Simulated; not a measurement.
**CH5AlO2: molecular dynamics**

CH5AlO2, SMILES [CH3][Al]([OH])[OH], computed with RKS r2SCAN-d3bjatm/def2-SVP.

The geometry comes from this level: PBE0-D4/def2-TZVP. Figures and captions count atoms from 1; the log counts them from 0 in places.

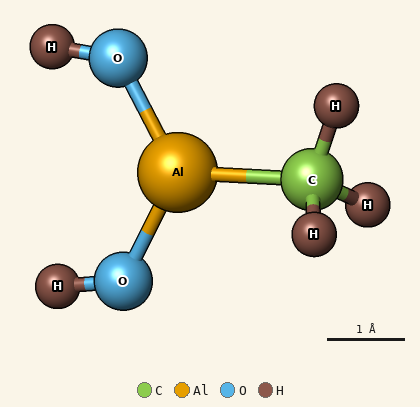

The starting structure (ball-and-stick view, seen at a tilt). Sticks mark near contacts.

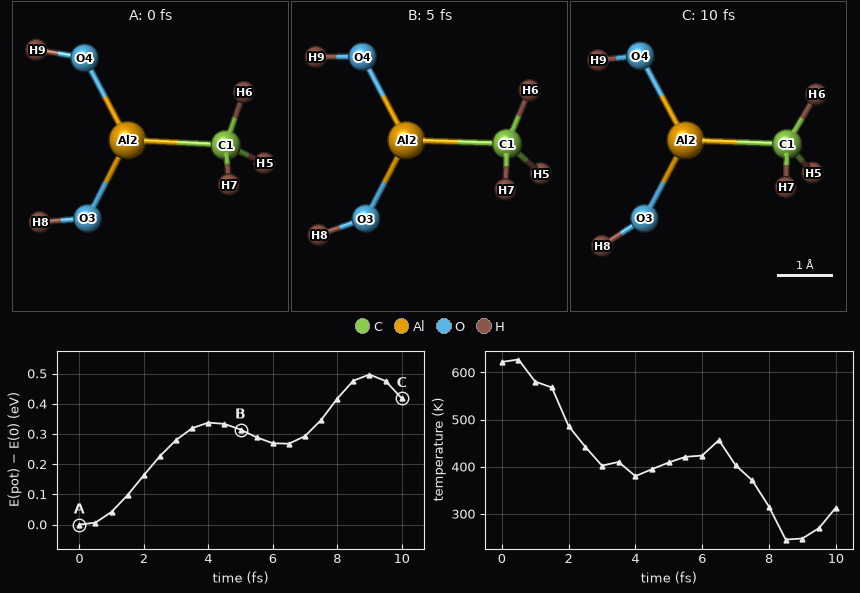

Frames of the molecular dynamics (ball-and-stick, seen at a tilt) above the curves, on which the letters mark them. The trajectory kept here has 21 frames over 10 fs. The temperature starts at 622 K, ranges from 246 to 627 K and averages 352 K over the second half. The potential energy ends 0.419 eV above its first value. After an unweighted best fit of the last frame on the first, the root-mean-square displacement is 0.18 Å, and H8 has moved furthest (0.29 Å).

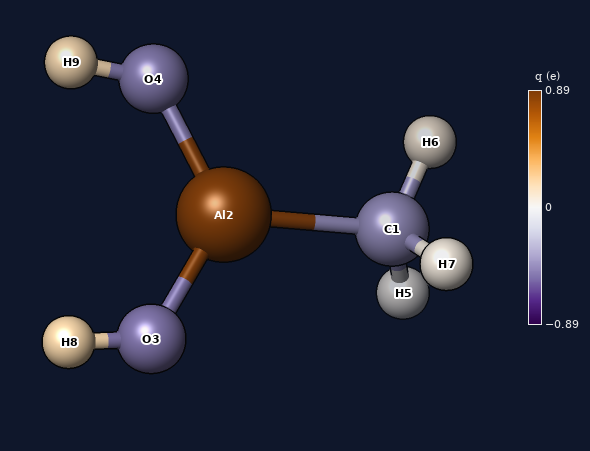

Mulliken charges, as the colour of each atom (ball-and-stick view, seen at a tilt; atoms are numbered from 1 in the order of the input). By element: C −0.42, Al +0.85, O −0.51 to −0.48 and H +0.04 to +0.19 e.

The input and output of the run follow.

The input
```yaml
crystal:
  periodic: [false, false, false]
  atoms:
    - {symbol: C, position_ang: [-0.048532, 1.086897, -1.053153]}
    - {symbol: Al, position_ang: [0.022737, -0.299849, 0.292109]}
    - {symbol: O, position_ang: [1.027406, -1.641608, 0.023725]}
    - {symbol: O, position_ang: [-0.918634, -0.136706, 1.695555]}
    - {symbol: H, position_ang: [-0.449279, 0.697827, -1.993619]}
    - {symbol: H, position_ang: [-0.676326, 1.922521, -0.737759]}
    - {symbol: H, position_ang: [0.950901, 1.472359, -1.272774]}
    - {symbol: H, position_ang: [1.135639, -2.382262, 0.615903]}
    - {symbol: H, position_ang: [-0.955312, -0.765378, 2.412915]}
basis:
  gaussian: {orbitals: def2-SVP}
hamiltonian: {xc: {name: r2SCAN}, dispersion: d3bjatm}
md: {timestep: 0.5 fs, n_steps: 20, ensemble: nvt_langevin, temperature: 700, initial_velocities: maxwell_boltzmann, friction: 0.01, seed: 538}
```

Command:
```bash
dft run in.yaml --threads 4 --pin off --events-out ev --progress --plain --max-ram 10444MiB
```

The program's output
```
Functional definition: r2SCAN
  name "r2SCAN"
  cite "Furness, Kaplan, Ning, Perdew & Sun, J. Phys. Chem. Lett. 11, 8208 (2020) doi:10.1021/acs.jpclett.0c02405"
  cite "Furness, Kaplan, Ning, Perdew & Sun, J. Phys. Chem. Lett. 11, 9248 (2020) doi:10.1021/acs.jpclett.0c03077"
  parent r2scan
  parameter k0 = 0.174
  parameter k1 = 0.065
  parameter a1 = 4.9479
  exchange = r2scan_x(k0 = k0, k1 = k1, a1 = a1)
  correlation = r2scan_c
927 factors; their error is unknown
mean field evaluation 1: about -11787.6198 eV, gradient 8.9e1 eV
mean field evaluation 2: about -11759.8156 eV, gradient 1.4e2 eV
mean field evaluation 4: about -11803.0730 eV, gradient 7.5e0 eV
mean field evaluation 8: about -11803.2147 eV, gradient 1.5e-1 eV
mean field evaluation 16: about -11803.1777 eV, gradient 1.3e-5 eV
mean field -11803.17773320 eV, -433.7587812138 hartree, gradient 1.3e-5 eV, S^2 0.000000; 0 other end points of the search recorded, 0 dependent functions left out
the calculation of the forces begins
reference -11803.17774447 eV, -433.7587816282 hartree; 20, 20 occupied and 65, 65 virtual orbitals, 927 factors
md step     0: t =     0.00 fs  T =   622.2 K  F+E_penalty+E_count = -11803.21353577 eV  E_kin = 0.723856 eV  (26 SCF iters)
these checks for a lower state are left out or cut short: starts, cluster_reference, orbital_swaps, neighbouring_geometries, increment
927 factors; their error is unknown
mean field -11803.17127610 eV, -433.7585439198 hartree, gradient 1.9e-5 eV, S^2 0.000000; 0 other end points of the search recorded, 0 dependent functions left out
[... from here on the field's lines of each further geometry are left out, up to the last ...]
md step     1: t =     0.50 fs  T =   627.4 K  F+E_penalty+E_count = -11803.20705697 eV  E_kin = 0.729891 eV  (29 SCF iters)
md step     2: t =     1.00 fs  T =   580.6 K  F+E_penalty+E_count = -11803.17147938 eV  E_kin = 0.675467 eV  (29 SCF iters)
md step     3: t =     1.50 fs  T =   568.0 K  F+E_penalty+E_count = -11803.11551543 eV  E_kin = 0.660831 eV  (29 SCF iters)
md step     4: t =     2.00 fs  T =   486.4 K  F+E_penalty+E_count = -11803.05020005 eV  E_kin = 0.565868 eV  (30 SCF iters)
md step     5: t =     2.50 fs  T =   442.4 K  F+E_penalty+E_count = -11802.98679208 eV  E_kin = 0.514607 eV  (30 SCF iters)
md step     6: t =     3.00 fs  T =   402.3 K  F+E_penalty+E_count = -11802.93350923 eV  E_kin = 0.468005 eV  (29 SCF iters)
md step     7: t =     3.50 fs  T =   410.2 K  F+E_penalty+E_count = -11802.89443076 eV  E_kin = 0.477162 eV  (29 SCF iters)
md step     8: t =     4.00 fs  T =   380.0 K  F+E_penalty+E_count = -11802.87572887 eV  E_kin = 0.442068 eV  (30 SCF iters)
md step     9: t =     4.50 fs  T =   394.9 K  F+E_penalty+E_count = -11802.88014722 eV  E_kin = 0.459442 eV  (30 SCF iters)
md step    10: t =     5.00 fs  T =   409.0 K  F+E_penalty+E_count = -11802.89883814 eV  E_kin = 0.475851 eV  (30 SCF iters)
md step    11: t =     5.50 fs  T =   421.0 K  F+E_penalty+E_count = -11802.92466497 eV  E_kin = 0.489772 eV  (29 SCF iters)
md step    12: t =     6.00 fs  T =   423.7 K  F+E_penalty+E_count = -11802.94414521 eV  E_kin = 0.492896 eV  (30 SCF iters)
md step    13: t =     6.50 fs  T =   456.4 K  F+E_penalty+E_count = -11802.94574539 eV  E_kin = 0.530993 eV  (28 SCF iters)
md step    14: t =     7.00 fs  T =   403.3 K  F+E_penalty+E_count = -11802.92065809 eV  E_kin = 0.469134 eV  (29 SCF iters)
md step    15: t =     7.50 fs  T =   370.9 K  F+E_penalty+E_count = -11802.86717342 eV  E_kin = 0.431503 eV  (29 SCF iters)
md step    16: t =     8.00 fs  T =   315.3 K  F+E_penalty+E_count = -11802.79659440 eV  E_kin = 0.366812 eV  (29 SCF iters)
md step    17: t =     8.50 fs  T =   245.5 K  F+E_penalty+E_count = -11802.73707923 eV  E_kin = 0.285620 eV  (28 SCF iters)
md step    18: t =     9.00 fs  T =   247.8 K  F+E_penalty+E_count = -11802.71655317 eV  E_kin = 0.288270 eV  (31 SCF iters)
md step    19: t =     9.50 fs  T =   270.0 K  F+E_penalty+E_count = -11802.73829060 eV  E_kin = 0.314066 eV  (29 SCF iters)
the calculation of the forces begins
reference -11802.75954244 eV, -433.7434129868 hartree; 20, 20 occupied and 65, 65 virtual orbitals, 927 factors
927 factors; their error is unknown
mean field evaluation 192: about -11802.7595 eV, gradient 7.7e-4 eV
mean field -11802.75953111 eV, -433.7434125704 hartree, gradient 1.8e-5 eV, S^2 0.000000; 1 other end points of the search recorded, 0 dependent functions left out
the calculation of the forces begins
reference -11802.75954244 eV, -433.7434129868 hartree; 20, 20 occupied and 65, 65 virtual orbitals, 927 factors
md step    20: t =    10.00 fs  T =   313.2 K  F+E_penalty+E_count = -11802.79500096 eV  E_kin = 0.364338 eV  (28 SCF iters)
Total energy: -11802.79501229 eV, -433.7447164798 hartree
Atom 0 at    -0.041906     1.156824    -1.084737 Å, force     1.075156    -0.103490     2.929947 eV/Å
Atom 1 at     0.035626    -0.290170     0.291426 Å, force    -0.186555     0.459870     0.334627 eV/Å
Atom 2 at     1.011795    -1.675290     0.030314 Å, force    -0.356695     0.623680    -0.076051 eV/Å
Atom 3 at    -0.925621    -0.123698     1.752030 Å, force     0.636506     0.292261    -1.325530 eV/Å
Atom 4 at    -0.218113     0.591915    -1.919972 Å, force    -1.238165    -1.570531    -2.940698 eV/Å
Atom 5 at    -0.720739     2.008778    -0.977914 Å, force     0.100429    -0.005749     0.037941 eV/Å
Atom 6 at     1.001176     1.413521    -1.281962 Å, force     0.343577     0.742136     0.256253 eV/Å
Atom 7 at     1.486769    -2.444687     0.345708 Å, force    -0.196811     0.219946     0.039703 eV/Å
Atom 8 at    -0.948821    -0.958120     2.204908 Å, force    -0.177442    -0.658123     0.743809 eV/Å
Dipole moment:     0.210631    -0.424766     0.023869 e Å
```

Trajectory as extended XYZ (Å, eV, eV/Å), 11 of the 21 frames kept, from step=0 to step=20
```
9
Properties=species:S:1:pos:R:3:forces:R:3 step=0 time_fs=0.0 energy=-11803.21354 temperature=622.2
C    -0.0485    1.0869   -1.0532    0.0077  -0.2542   0.2619
Al    0.0227   -0.2998    0.2921   -0.0116   0.2651  -0.2635
O     1.0274   -1.6416    0.0237    0.0990  -0.0021  -0.1622
O    -0.9186   -0.1367    1.6956   -0.1071   0.1620   0.0095
H    -0.4493    0.6978   -1.9936   -0.1121  -0.0992  -0.2704
H    -0.6763    1.9225   -0.7378   -0.1798   0.2558   0.0717
H     0.9509    1.4724   -1.2728    0.2790   0.1183  -0.0723
H     1.1356   -2.3823    0.6159    0.0926  -0.2847   0.1434
H    -0.9553   -0.7654    2.4129   -0.0678  -0.1610   0.2818
9
Properties=species:S:1:pos:R:3:forces:R:3 step=2 time_fs=1.0 energy=-11803.17148 temperature=580.6
C    -0.0508    1.1008   -1.0533   -0.0306  -1.2589  -1.0480
Al    0.0244   -0.2991    0.2926   -0.0587   0.2502  -0.2462
O     1.0253   -1.6465    0.0238    0.1405  -0.3335   0.1293
O    -0.9202   -0.1358    1.7002   -0.0221   0.4173  -0.3806
H    -0.4301    0.6520   -2.0395    0.3218   0.5793   1.1101
H    -0.7012    1.9209   -0.7525   -0.1141   0.3720  -0.0264
H     0.9752    1.4453   -1.2706   -0.1191   0.2180   0.0314
H     1.1699   -2.4098    0.5950   -0.0237   0.2010  -0.1741
H    -0.9515   -0.7898    2.3856   -0.0941  -0.4454   0.6044
9
Properties=species:S:1:pos:R:3:forces:R:3 step=4 time_fs=2.0 energy=-11803.05020 temperature=486.4
C    -0.0523    1.1144   -1.0542    0.0975  -2.0107  -1.8248
Al    0.0266   -0.2980    0.2928   -0.1165   0.2479  -0.2135
O     1.0240   -1.6506    0.0235    0.2352  -0.7541   0.4378
O    -0.9215   -0.1353    1.7053    0.0447   0.3205  -0.3871
H    -0.4066    0.6122   -2.0783    0.4717   1.0732   1.9666
H    -0.7221    1.9250   -0.7706   -0.0210   0.4015  -0.1182
H     0.9945    1.4223   -1.2718   -0.4287   0.3323   0.1215
H     1.2031   -2.4371    0.5741   -0.1880   0.7640  -0.5063
H    -0.9513   -0.8210    2.3627   -0.0949  -0.3745   0.5240
9
Properties=species:S:1:pos:R:3:forces:R:3 step=6 time_fs=3.0 energy=-11802.93351 temperature=402.3
C    -0.0530    1.1271   -1.0569    0.3467  -2.6047  -2.1130
Al    0.0291   -0.2966    0.2932   -0.1619   0.2762  -0.1884
O     1.0229   -1.6539    0.0234    0.3081  -0.9827   0.5806
O    -0.9238   -0.1343    1.7102    0.1029  -0.0367  -0.1788
H    -0.3819    0.5784   -2.0958    0.4310   1.3687   2.3122
H    -0.7370    1.9292   -0.7881    0.0193   0.4574  -0.1766
H     1.0083    1.4029   -1.2778   -0.6315   0.4534   0.1956
H     1.2346   -2.4586    0.5490   -0.3269   1.1158  -0.6628
H    -0.9472   -0.8553    2.3422   -0.0877  -0.0475   0.2312
9
Properties=species:S:1:pos:R:3:forces:R:3 step=8 time_fs=4.0 energy=-11802.87573 temperature=380.0
C    -0.0538    1.1375   -1.0608    0.4664  -2.9315  -2.0198
Al    0.0315   -0.2956    0.2940   -0.2157   0.3274  -0.1426
O     1.0220   -1.6568    0.0240    0.3649  -1.0564   0.6130
O    -0.9257   -0.1332    1.7166    0.1794  -0.4741   0.0235
H    -0.3539    0.5584   -2.0926    0.2674   1.4534   2.2738
H    -0.7492    1.9372   -0.8087    0.1091   0.4230  -0.2205
H     1.0141    1.3848   -1.2842   -0.6360   0.6042   0.2458
H     1.2729   -2.4716    0.5227   -0.4480   1.3003  -0.7029
H    -0.9410   -0.8897    2.3230   -0.0875   0.3536  -0.0702
9
Properties=species:S:1:pos:R:3:forces:R:3 step=10 time_fs=5.0 energy=-11802.89884 temperature=409.0
C    -0.0540    1.1457   -1.0666    0.3477  -2.8508  -1.5010
Al    0.0330   -0.2953    0.2943   -0.2351   0.3748  -0.0963
O     1.0213   -1.6604    0.0242    0.2908  -0.7621   0.4524
O    -0.9269   -0.1321    1.7233    0.2576  -0.8194   0.1031
H    -0.3237    0.5548   -2.0677   -0.0017   1.2843   1.8248
H    -0.7611    1.9505   -0.8315    0.3234   0.2159  -0.2709
H     1.0121    1.3709   -1.2908   -0.4312   0.7709   0.2728
H     1.3118   -2.4744    0.4906   -0.4584   1.1280  -0.5376
H    -0.9384   -0.9195    2.3028   -0.0931   0.6584  -0.2473
9
Properties=species:S:1:pos:R:3:forces:R:3 step=12 time_fs=6.0 energy=-11802.94414 temperature=423.7
C    -0.0527    1.1501   -1.0723    0.0822  -2.3724  -0.5344
Al    0.0340   -0.2951    0.2939   -0.2268   0.3998  -0.0159
O     1.0205   -1.6650    0.0249    0.0016  -0.0219   0.0957
O    -0.9275   -0.1305    1.7300    0.3387  -0.9804   0.0050
H    -0.2924    0.5610   -2.0254   -0.3814   0.7975   0.8985
H    -0.7712    1.9638   -0.8561    0.5697  -0.0576  -0.3029
H     1.0029    1.3617   -1.2985   -0.0160   0.9463   0.2768
H     1.3473   -2.4656    0.4566   -0.2693   0.5162  -0.1652
H    -0.9414   -0.9427    2.2797   -0.0986   0.7725  -0.2576
9
Properties=species:S:1:pos:R:3:forces:R:3 step=14 time_fs=7.0 energy=-11802.92066 temperature=403.3
C    -0.0503    1.1518   -1.0781   -0.0172  -1.5008   1.0058
Al    0.0347   -0.2952    0.2935   -0.2186   0.4336   0.0798
O     1.0199   -1.6687    0.0266   -0.3806   0.7834  -0.2599
O    -0.9280   -0.1293    1.7366    0.4203  -0.8924  -0.2506
H    -0.2569    0.5761   -1.9751   -0.8872  -0.1383  -0.6637
H    -0.7714    1.9758   -0.8856    0.6751  -0.2325  -0.2756
H     0.9925    1.3596   -1.3011    0.4914   1.0919   0.2679
H     1.3822   -2.4521    0.4245    0.0246  -0.1832   0.2054
H    -0.9461   -0.9557    2.2584   -0.1079   0.6384  -0.1092
9
Properties=species:S:1:pos:R:3:forces:R:3 step=16 time_fs=8.0 energy=-11802.79659 temperature=315.3
C    -0.0475    1.1529   -1.0828    0.1366  -0.3778   2.7980
Al    0.0349   -0.2945    0.2934   -0.2079   0.4664   0.1550
O     1.0172   -1.6717    0.0277   -0.6085   1.1553  -0.3801
O    -0.9280   -0.1281    1.7423    0.5013  -0.4968  -0.6496
H    -0.2268    0.5937   -1.9323   -1.3681  -1.3367  -2.5335
H    -0.7622    1.9879   -0.9169    0.6383  -0.2988  -0.2050
H     0.9859    1.3656   -1.2998    0.8606   1.1570   0.2677
H     1.4174   -2.4438    0.3951    0.1805  -0.4681   0.3372
H    -0.9474   -0.9586    2.2377   -0.1327   0.1995   0.2104
9
Properties=species:S:1:pos:R:3:forces:R:3 step=18 time_fs=9.0 energy=-11802.71655 temperature=247.8
C    -0.0450    1.1546   -1.0853    0.6689   0.2748   3.6906
Al    0.0351   -0.2927    0.2929   -0.1909   0.4751   0.2294
O     1.0144   -1.6739    0.0289   -0.5751   1.0216  -0.2699
O    -0.9270   -0.1267    1.7476    0.5762   0.0287  -1.0787
H    -0.2126    0.6014   -1.9123   -1.5308  -2.0096  -3.5711
H    -0.7439    1.9983   -0.9463    0.4223  -0.1981  -0.0982
H     0.9915    1.3837   -1.2940    0.7108   1.0242   0.2919
H     1.4526   -2.4423    0.3697    0.0808  -0.2523   0.2334
H    -0.9465   -0.9577    2.2182   -0.1621  -0.3645   0.5726
9
Properties=species:S:1:pos:R:3:forces:R:3 step=20 time_fs=10.0 energy=-11802.79500 temperature=313.2
C    -0.0419    1.1568   -1.0847    1.0752  -0.1035   2.9299
Al    0.0356   -0.2902    0.2914   -0.1866   0.4599   0.3346
O     1.0118   -1.6753    0.0303   -0.3567   0.6237  -0.0761
O    -0.9256   -0.1237    1.7520    0.6365   0.2923  -1.3255
H    -0.2181    0.5919   -1.9200   -1.2382  -1.5705  -2.9407
H    -0.7207    2.0088   -0.9779    0.1004  -0.0057   0.0379
H     1.0012    1.4135   -1.2820    0.3436   0.7421   0.2563
H     1.4868   -2.4447    0.3457   -0.1968   0.2199   0.0397
H    -0.9488   -0.9581    2.2049   -0.1774  -0.6581   0.7438
```

Summary

- outcome: finished
- mean temperature over the second half: 352 K
- trajectory: 20 steps, 10 fs
- ensemble: nvt_langevin
- temperature in the input: 700 K
- time step: 0.5 fs
- potential energy (last step): −11802.7950 eV
- mean-field energy (last step): −11802.7595 eV
- dispersion energy (last step): −0.0355 eV
- SCF solution under orbital rotations (last step): stable
- largest force (length of the vector) (last step): 3.556 eV/Å
- dipole moment (last step): 2.28 D
- hardware: 4 threads of Arm Neoverse V1, 23 GiB of memory available, shared host
- wall time: 26 s (CPU time 94 s)
- peak memory: 0.41 GiB

Remarks

So short a trajectory is not equilibrated. The logged temperature at the start can lie below the typed one, since it is counted over all degrees of freedom. The temperature stays far from the 700 K of the thermostat over the second half: the run isn't equilibrated.
